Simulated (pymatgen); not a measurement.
# X-ray and neutron powder patterns of Be₃N₂

Be₃N₂ in the trigonal space group R3m; a = 2.840 Å and c = 14.599 Å (computed by DFT). The two patterns below are simulations from the same structure, for Cu Kα radiation (1.5418 Å) and neutrons of 1.1545 Å (without magnetic scattering). The axis d doesn’t depend on the wavelength, so lines of the same planes stand at the same place.

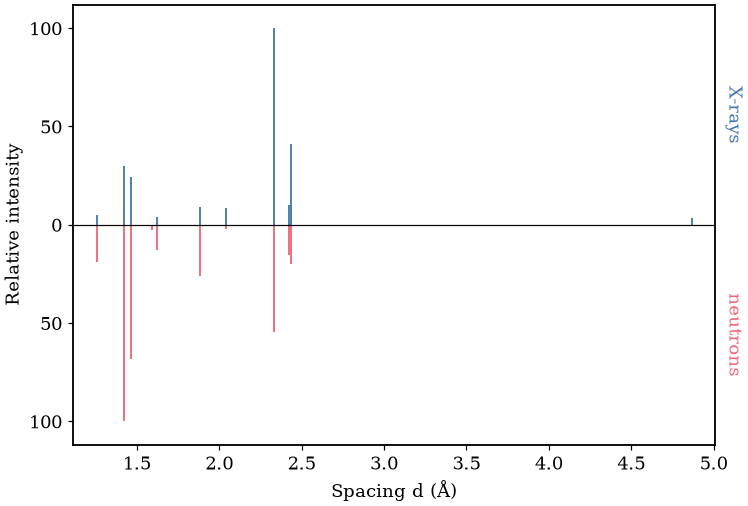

In the range that both cover, (012) (d = 2.330 Å) is the strongest line with X-rays and (110) (d = 1.420 Å) with neutrons. (110) goes from 30 % with X-rays to 100 % with neutrons. (012) goes from 100 % with X-rays to 55 % with neutrons. X-rays scatter from electrons, so N with 7 of them outweighs Be with 4, and the atoms' scattering falls off towards small d. Neutrons scatter from nuclei, without such a fall-off, and with scattering lengths that have nothing to do with the number of electrons: 9.4 fm for N and 7.8 fm for Be. The X-ray pattern was computed with B factors of 1.9 to 2.2 Å², the neutron pattern with the atoms at rest. Both patterns are scaled to their strongest line in the range shown; lines under about 2 % are missing. The run says nothing on whether this crystal structure is the stable one.

Wall times of the underlying runs (pymatgen, Be3N2), all on 1 thread of Arm Neoverse V1, shared host:

| run | wall time |
| --- | --- |
| X-ray powder pattern | 1.4 s |
| neutron powder pattern | 1.5 s |
